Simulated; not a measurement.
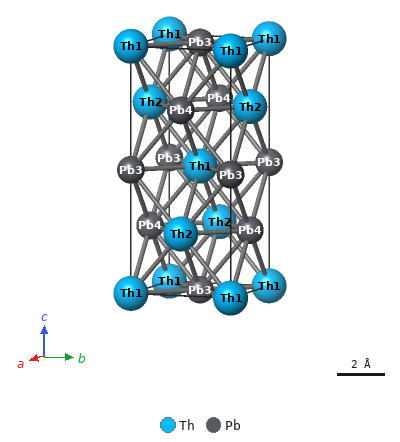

*The structure as given in the input (ball-and-stick view of the cell 2 times as large as that of the calculation, set on its symmetry axes, seen slightly off an axis; atoms are numbered from 1 in the order of the input).*

# ThPb: geometry relaxation

- system: ThPb (I4₁/amd, 4 atoms in the cell)
- method: DFT LDA, scalar-relativistic, plane waves, PAW, no spin polarisation

The structure derives from an entry of the Crystallography Open Database. It belongs to a series of runs on one base structure; here: volume 28.699 Å³/atom. Figures and captions count atoms from 1; the log counts them from 0 in places.

### Output
```
Engine: dft, aarch64-unknown-linux-gnu
Pseudopotentials: kind: paw
Pseudopotential: Th, paw, valence charge 12, recommended cutoff 420 eV (normal), Th.paw
Pseudopotential: Pb, paw, valence charge 14, recommended cutoff 420 eV (normal), Pb.paw
Functional definition: SPW92
  exchange = slater_x
  correlation = pw_c
Crystal: 4 atoms, lattice volume = 114.797 Å³
Basis set: ecut = 420 eV, 2257 PW (Γ)
Bands: 32, of which v1, the nominal top of the filled ones, is band 26 counted from 1 (25 counted from 0)
Symmetry: 16 space group operations
Space group: I41/amd (ITA 141), of the structure as read, at distance tolerance 4.9e-5 Å
k-points: 102 of 1000
Non-local potential: Th, projectors of the file, l = 0: 3, l = 1: 2, l = 2: 2, l = 3: 3
Non-local potential: Pb, projectors of the file, l = 0: 2, l = 1: 2, l = 2: 2, l = 3: 2
PAW form: soft (Blöchl's): semilocal exchange-correlation on the pseudo side does not see the compensation charge
PAW frozen core: Th, regenerated for the run's functional, and the local potential with it (the file was generated under x = pbe(κ = 0.804, μ = 0.2195149727645171), c = pbe(β = 0.06672455060314922))
PAW frozen core: Pb, regenerated for the run's functional, and the local potential with it (the file was generated under x = pbe(κ = 0.804, μ = 0.2195149727645171), c = pbe(β = 0.06672455060314922))
PAW one-centre angular grid: Th, 590 points (default); XC on 64 Gauss nodes
PAW one-centre angular grid: Pb, 590 points (default); XC on 64 Gauss nodes
Initial density: superposition of atomic densities (neutral atoms: chi_scale 0, normalization atom), corrected by the library's trained network
Initial wavefunctions: pseudopotential atomic-orbital guess
Functional: x = slater, c = lda
SCF iter   1: F=—  HF=-48950.597100 eV  |F-HF|=—  |Δ(HF+E_count)|=         —  Δρ=5.86e-3  dr2=3.12e-2  ethr=1.77e-3  ⟨swp⟩=6.5  Hψ=14242  notcnv=0
preconditioner: auto → Kerker (q_TF=auto, 2.391 Å⁻¹)  [metal: Δε(μ)=0.038 eV  Ē_g=13.504 eV  σ=0.050 eV  W_gap=0.41  n_scr=32 (ndim 8)  ℏωp=24.0 eV  f_vac=0.000  D(μ)=3.36/eV (n_scr^D=30)]
SCF iter   2: F=—  HF=-48950.595118 eV  |F-HF|=—  |Δ(HF+E_count)|=   1.98e-3  Δρ=3.21e-3  dr2=9.27e-3  ethr=6.00e-5  ⟨swp⟩=2.4  Hψ=5236  notcnv=0  defer=114
SCF iter   3: F=—  HF=-48950.593137 eV  |F-HF|=—  |Δ(HF+E_count)|=   1.98e-3  Δρ=3.55e-4  dr2=2.42e-4  ethr=1.78e-5  ⟨swp⟩=3.0  Hψ=6085  notcnv=0  defer=114
SCF iter   4: F=—  HF=-48950.593113 eV  |F-HF|=—  |Δ(HF+E_count)|=   2.39e-5  Δρ=8.50e-5  dr2=9.95e-6  ethr=4.66e-7  ⟨swp⟩=2.0  Hψ=3959  notcnv=0  defer=114
SCF iter   5: F=—  HF=-48950.593171 eV  |F-HF|=—  |Δ(HF+E_count)|=   5.80e-5  Δρ=2.87e-5  dr2=1.14e-6  ethr=1.91e-8  ⟨swp⟩=2.0  Hψ=3993  notcnv=0  defer=120
SCF iter   6: F=—  HF=-48950.593171 eV  |F-HF|=—  |Δ(HF+E_count)|=   1.11e-7  Δρ=9.90e-6  dr2=1.61e-7  ethr=2.20e-9  ⟨swp⟩=2.9  Hψ=5688  notcnv=0  defer=120
SCF iter   7: F=-48950.593171 eV  HF=-48950.593171 eV  |F-HF|=2.29e-9  |Δ(HF+E_count)|=   4.30e-8  Δρ=1.94e-6  dr2=5.30e-9  ethr=1.92e-10  ⟨swp⟩=12.2  Hψ=14180  notcnv=0
SCF 1 converged in 7 iterations: F = -48950.593171 eV  dr2 = 5.30e-9
  greatest PAW one-centre occupation: 0.981 electrons in one spin orbital (limit 2), on the Th atom at site 1 (counted from 0), in its partial waves of l = 0
relax step   1: F+E_penalty+E_count = -48950.59317068 eV  Δ(F+E_penalty+E_count) = +0.000e0 eV  max|allowed force component| = 3.123e-17 eV/Å  Δτ_max = 0.0000 Å  P = -0.006 GPa  Ω = 114.797 Å³  fix = [volume]  reactions: volume -0.006 GPa  (7 SCF iters, dr2 threshold 1.00e-7 eV, accepted)
Initial density: handed on by an earlier stage of this run
Initial wavefunctions: those handed on with the density
iter 1 solved again at ethr=8.47e-8 eV; its pass at ethr=3.10e-3 eV (dr2=4.40e-5 eV) is discarded
SCF iter   1: F=—  HF=-48950.593169 eV  |F-HF|=—  |Δ(HF+E_count)|=         —  Δρ=1.61e-4  dr2=5.15e-5  ethr=8.47e-8  ⟨swp⟩=3.7  Hψ=23791  notcnv=0
preconditioner: auto → Kerker (q_TF=auto, 2.391 Å⁻¹)  [metal: Δε(μ)=0.019 eV  Ē_g=13.493 eV  σ=0.050 eV  W_gap=0.21  n_scr=32 (ndim 8)  ℏωp=24.0 eV  f_vac=0.000  D(μ)=3.54/eV (n_scr^D=32)]
SCF iter   2: F=—  HF=-48950.593163 eV  |F-HF|=—  |Δ(HF+E_count)|=   5.64e-6  Δρ=9.42e-5  dr2=1.70e-5  ethr=8.47e-8  ⟨swp⟩=1.3  Hψ=3339  notcnv=0
SCF iter   3: F=—  HF=-48950.593217 eV  |F-HF|=—  |Δ(HF+E_count)|=   5.39e-5  Δρ=1.16e-5  dr2=1.68e-7  ethr=3.28e-8  ⟨swp⟩=2.0  Hψ=3886  notcnv=0
SCF iter   4: F=-48950.593217 eV  HF=-48950.593217 eV  |F-HF|=4.48e-9  |Δ(HF+E_count)|=   4.26e-8  Δρ=2.69e-6  dr2=1.15e-8  ethr=5.18e-11  ⟨swp⟩=9.0  Hψ=17049  notcnv=0
SCF 2 converged in 4 iterations: F = -48950.593217 eV  dr2 = 1.15e-8
relax step   2: F+E_penalty+E_count = -48950.59321676 eV  Δ(F+E_penalty+E_count) = -4.608e-5 eV  max|allowed force component| = 2.429e-17 eV/Å  Δτ_max = 0.0000 Å  P = -0.051 GPa  Ω = 114.797 Å³  energy of the carried Pulay correction = -1.015e-6 eV  fix = [volume]  reactions: volume -0.051 GPa  (4 SCF iters, dr2 threshold 2.70e-8 eV, accepted)
Initial wavefunctions: pseudopotential atomic-orbital guess (no wavefunctions were taken with the density)
iter 1 solved again at ethr=4.07e-7 eV; its pass at ethr=3.10e-3 eV (dr2=2.12e-4 eV) is discarded
SCF iter   1: F=—  HF=-48950.593155 eV  |F-HF|=—  |Δ(HF+E_count)|=         —  Δρ=3.06e-6  dr2=1.07e-8  ethr=4.07e-7  ⟨swp⟩=4.2  Hψ=24815  notcnv=0
eigensolver tolerance schedule: the retry pair's looser diagonalisation over-reported the residual by 19744.55 of it (diagonalisation noise at an unbounded share of the residual, at the tolerance the schedule requests for it); recorded, not acted on — ethr = c·dr2/N_el stays at c = 1.0e-1
preconditioner: auto → Kerker (q_TF=auto, 2.391 Å⁻¹)  [metal: Δε(μ)=0.020 eV  Ē_g=13.495 eV  σ=0.050 eV  W_gap=0.22  n_scr=32 (ndim 8)  ℏωp=24.0 eV  f_vac=0.000  D(μ)=3.53/eV (n_scr^D=32)]
SCF iter   2: F=—  HF=-48950.593218 eV  |F-HF|=—  |Δ(HF+E_count)|=   6.30e-5  Δρ=1.98e-6  dr2=6.20e-9  ethr=2.06e-11  ⟨swp⟩=3.8  Hψ=8616  notcnv=0
SCF iter   3: F=—  HF=-48950.593218 eV  |F-HF|=—  |Δ(HF+E_count)|=   1.11e-9  Δρ=7.72e-7  dr2=9.65e-10  ethr=1.19e-11  ⟨swp⟩=2.0  Hψ=3855  notcnv=0
SCF iter   4: F=-48950.593218 eV  HF=-48950.593218 eV  |F-HF|=7.28e-11  |Δ(HF+E_count)|=  2.11e-10  Δρ=2.41e-7  dr2=1.21e-10  ethr=1.00e-12  ⟨swp⟩=7.4  Hψ=15577  notcnv=0
SCF 3 converged in 4 iterations: F = -48950.593218 eV  dr2 = 1.21e-10
relax step   3: F+E_penalty+E_count = -48950.59321835 eV  Δ(F+E_penalty+E_count) = -1.594e-6 eV  max|allowed force component| = 3.123e-17 eV/Å  Δτ_max = 0.0000 Å  P = -0.052 GPa  Ω = 114.797 Å³  fix = [volume]  reactions: volume -0.052 GPa  stress off target by 4.64e-2 GPa on what of the cell is left free  SCF on the basis re-selected at this cell (its energy is not comparable with the rows above)  (4 SCF iters)
```

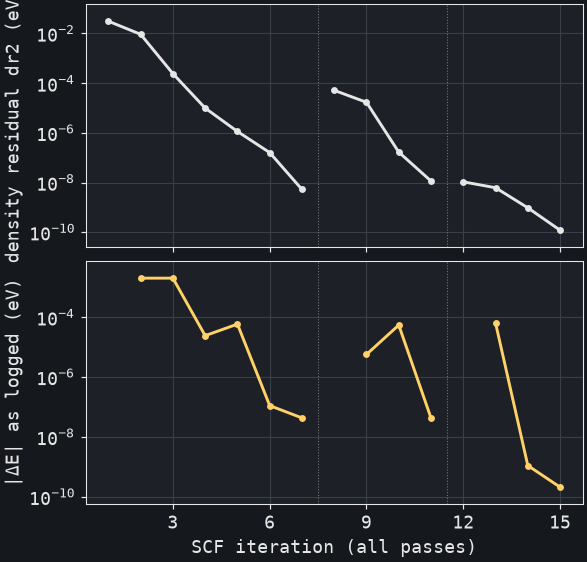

*Convergence of the self-consistent field: density residual dr2 and size of the energy change against the SCF iteration. The dotted lines part the SCF passes of the relaxation: geometry steps, rejected trials and re-solves on a re-selected basis.*

The passes take 7, 4 and 4 iterations.

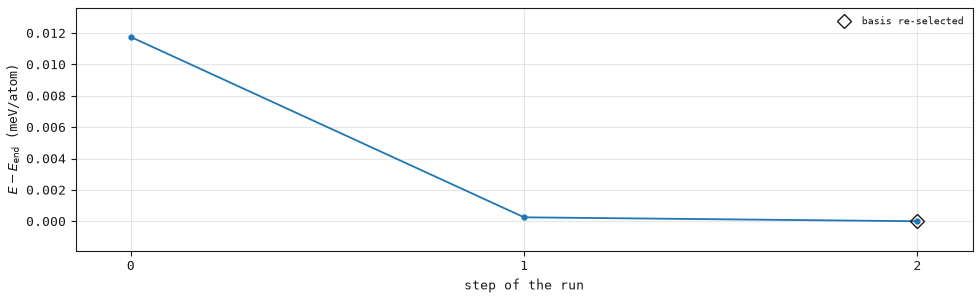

*Progress of the relaxation, step by step (the first geometry is step 0 here and step 1 in the log).*

Over 1 geometry step the energy falls by next to nothing (0.0 meV per atom). All forces vanish by symmetry, so only the cell relaxes. Pressure: −0.01 GPa at the start and −0.05 GPa at the end. The atoms keep their places relative to the cell (all moves are under 0.005 Å). The space group stays I4_1/amd (No. 141). A last SCF at the same geometry on a re-selected plane-wave basis shifts the energy by next to nothing (0.0 meV per atom). (Atoms are counted from 1 in the order of the input.)

```
basis re-selected at this cell: Δ(F+E_penalty+E_count) = -1.594e-6 eV, ΔP = -0.000 GPa vs the last step (what re-selecting the basis moved, of the pressure what is left beyond the Pulay correction that the steps carried, after the strain that the cell walked since its last selection, with what the two solves' SCF thresholds leave and, on support functions, any second-order correction that the steps lacked; it is no measure of the basis error at this ecutwfc). This SCF's stress stands 4.64e-2 GPa from its target on what of the cell is left free (relax.cell.stress_tol is 1.00e-1 GPa) and its largest allowed force component is 3.12e-17 eV/Å (relax.f_tol is 1.00e-2 eV/Å): within both
SCF converged after 4 iterations
Free energy (F): -48950.593218 eV
Harris-Foulkes:  -48950.593218 eV  (|F-HF|=7.28e-11)
Internal energy: -48950.588802 eV  (E = F + TS)
E sigma→0 (E₀):  -48950.591010 eV
Entropy (-TS):   -0.004417 eV (-1.104 meV/atom)
Fermi energy:    14.647561 eV
--- Per-component energies (eV) ---
  E_band       = -0.190863
  E_kinetic    = 1039.604801
  E_local      = -2568.847721  (includes V_loc(G=0)·N_el)
  E_nonlocal   = 1031.576713
  E_hartree    = 954.057155
  E_xc         = -1211.826100
  E_vxc        = -626.750589  (∫ρ·V_xc dr)
  E_paw        = -43593.094094  (= ΣΔE_a)
  E_vpaw       = -783.888638  (= ΣTr[D̂ρ^β])
  E_aug_tail   = 0.000090  (compensation charges beyond the density's cutoff)
  E_ewald      = -4602.385976
  E_core_change = 0.326331  (= ΣΔE_core)
  E_smearing   = -0.004417  (= −TS)
  E_closure    = 0.000000  (closes the sum)
  Σ components = -48950.593218   (vs F -48950.593218, Δ=0.00e0)
--- Forces (eV/Å), atoms counted from 1 ---
  atom   1  Th    -0.00000000     0.00000000     0.00000000
  atom   2  Th     0.00000000    -0.00000000     0.00000000
  atom   3  Pb     0.00000000     0.00000000     0.00000000
  atom   4  Pb    -0.00000000    -0.00000000     0.00000000
  max |Σ_I F_I| component: 1.64e-17 eV/Å
--- Stress (GPa, compression-positive) ---
       -0.074728      -0.000000       0.000000
       -0.000000      -0.074728       0.000000
        0.000000      -0.000000      -0.005079
  P = ⅓ Tr σ = -0.0515 GPa (-0.515 kbar)
--- Band table (eV; the first three rows and the last of 102) ---
  k-point 0: bands = ["-25.3786", "-25.2139", "-3.8884", "-3.3359", "-3.3359", "-3.0477", "-3.0477", "-2.5242", "-2.0033", "-1.9668", "-1.9242", "-1.9242", "-1.9227", "-1.8894", "-1.8770", "-1.7926", "-1.7890", "-1.7890", "4.1247", "6.9324", "11.8154", "13.4168", "13.4168", "13.6086", "14.2755", "14.2755", "14.5011", "15.2873", "15.2873", "15.3329", "15.5936", "15.8296"]
  k-point 1: bands = ["-25.3740", "-25.2175", "-3.8938", "-3.4094", "-3.3791", "-3.1389", "-3.0262", "-2.5081", "-1.9831", "-1.9631", "-1.9244", "-1.9002", "-1.8868", "-1.8790", "-1.8516", "-1.7961", "-1.7732", "-1.7695", "4.3447", "6.9902", "11.7231", "12.5705", "13.0643", "13.1798", "14.0735", "14.5439", "15.0990", "15.1196", "15.2383", "15.3390", "15.7182", "15.8260"]
  k-point 2: bands = ["-25.3609", "-25.2279", "-3.8982", "-3.5162", "-3.4780", "-3.2867", "-2.9726", "-2.4963", "-1.9940", "-1.9298", "-1.9211", "-1.9174", "-1.8950", "-1.8446", "-1.8014", "-1.7519", "-1.7396", "-1.7186", "4.8842", "6.9720", "11.6034", "11.7644", "12.0308", "12.8318", "14.5316", "14.9266", "14.9439", "15.2914", "15.3466", "15.5517", "15.7345", "15.8262"]
  k-point 101: bands = ["-25.2970", "-25.2970", "-3.4916", "-3.4916", "-3.2408", "-3.2408", "-2.8283", "-2.8283", "-2.0074", "-2.0074", "-1.9797", "-1.9797", "-1.9631", "-1.9631", "-1.8275", "-1.8275", "-1.7606", "-1.7606", "5.4981", "5.4981", "12.6616", "12.6616", "13.3569", "13.3569", "14.4682", "14.4682", "14.9004", "14.9004", "14.9595", "14.9595", "15.7198", "15.7198"]
--- Relaxed structure (2 steps of the walk, 2 accepted, 1 SCFs on fresh bases) ---
  F+E_penalty+E_count = -48950.59321835 eV   max|allowed force component| = 3.123e-17 eV/Å   (the final SCF, on the basis selected at the relaxed cell)
  cell:  # Å, volume = 114.7973 Å³
    - [-2.3106439213802576, 2.3106439213802576, 5.375335016949114]
    - [2.3106439213802576, -2.3106439213802576, 5.375335016949114]
    - [2.3106439213802576, 2.3106439213802576, -5.375335016949114]
  atoms:
    - { symbol: Th, position: [-2.531185460229026e-35, -2.6615207770176014e-35, -8.211124957680256e-35] }
    - { symbol: Th, position: [0.7500000000000001, 0.24999999999999994, 0.5000000000000001] }
    - { symbol: Pb, position: [0.5, 0.5, 2.395680150568562e-34] }
    - { symbol: Pb, position: [0.24999999999999994, 0.7500000000000001, 0.5000000000000001] }
```

### Trajectory as extended XYZ (Å, eV, eV/Å), 3 frames, from step=1 to step=3
```
4
Lattice="-2.3089 2.3089 5.3836 2.3089 -2.3089 5.3836 2.3089 2.3089 -5.3836" Properties=species:S:1:pos:R:3:forces:R:3 step=1 energy=-48950.59317 pressure_GPa=-0.01
Th    0.0000    0.0000    0.0000    0.0000   0.0000   0.0000
Th    0.0000    2.3089    2.6918    0.0000   0.0000   0.0000
Pb    0.0000    0.0000    5.3836    0.0000   0.0000   0.0000
Pb    2.3089    0.0000    2.6918    0.0000   0.0000   0.0000
4
Lattice="-2.3106 2.3106 5.3753 2.3106 -2.3106 5.3753 2.3106 2.3106 -5.3753" Properties=species:S:1:pos:R:3:forces:R:3 step=2 energy=-48950.59322 pressure_GPa=-0.05
Th    0.0000    0.0000    0.0000    0.0000   0.0000   0.0000
Th    0.0000    2.3106    2.6877    0.0000   0.0000   0.0000
Pb    0.0000    0.0000    5.3753    0.0000   0.0000   0.0000
Pb    2.3106    0.0000    2.6877    0.0000   0.0000   0.0000
4
Lattice="-2.3106 2.3106 5.3753 2.3106 -2.3106 5.3753 2.3106 2.3106 -5.3753" Properties=species:S:1:pos:R:3:forces:R:3 step=3 energy=-48950.59322 pressure_GPa=-0.05
Th    0.0000    0.0000    0.0000    0.0000   0.0000   0.0000
Th    0.0000    2.3106    2.6877    0.0000   0.0000   0.0000
Pb    0.0000    0.0000    5.3753    0.0000   0.0000   0.0000
Pb    2.3106    0.0000    2.6877    0.0000   0.0000   0.0000
```

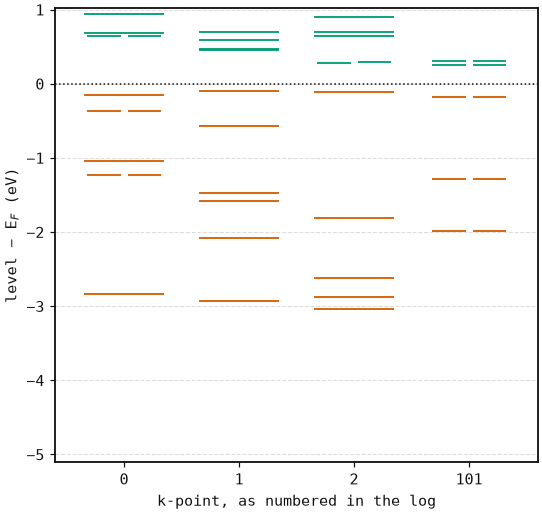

*Kohn–Sham levels near the Fermi level (dotted) at the few k-points that the log prints; levels within 0.02 eV of each other stand side by side.*

The system is metallic on the full mesh.

This output came from the following input.

### The input
```yaml
crystal:
  lattice:
    - [-2.3088642528, 2.3088642528, 5.3836248085]
    - [2.3088642528, -2.3088642528, 5.3836248085]
    - [2.3088642528, 2.3088642528, -5.3836248085]
  atoms:
    - { symbol: Th, position: [0.0, 0.0, 0.0] }
    - { symbol: Th, position: [0.75, 0.25, 0.5] }
    - { symbol: Pb, position: [0.5, 0.5, 0.0] }
    - { symbol: Pb, position: [0.25, 0.75, 0.5] }
basis:
  ecutwfc: 420
  ecutrho_ratio: 4
kpoints:
  mp_grid: { grid: [10, 10, 10] }
hamiltonian:
  xc: lda
scf:
  occupations: { method: gaussian, width: 0.05 }
output:
  forces: true
  stress: true
  eigenvalues: true
relax:
  f_tol: 0.01
  max_steps: 40
  cell: { stress_tol: 0.1, fix: [volume] }
```

Run as:
```bash
dft run input.yaml --threads 4 --pin off --max-ram 4096MiB --backend cpu --events-out ev --progress --plain --runs-dir out
```

### Results in brief

```csv
quantity,value
outcome,converged
space group (tolerance 0.01 Å),I4₁/amd (141)
electrons treated,52
free energy,−48950.5932 eV
Fermi energy,14.648 eV
gap on the k-point mesh,none (metallic)
pressure,−0.05 GPa
final volume,114.80 Å³
largest force (length of the vector) at the end,under 0.001 eV/Å
final cell,"a = 6.291 Å, b = 6.291 Å, c = 6.291 Å, α = 136.90°, β = 136.90°, γ = 62.59°"
hardware,"4 threads of Arm Neoverse N1, 54 GiB of memory available, shared host"
wall time,38 s (CPU time 2.5 min)
peak memory,0.73 GiB
```

### Remarks

Spin–orbit coupling is left out, which matters for Pb and Th.
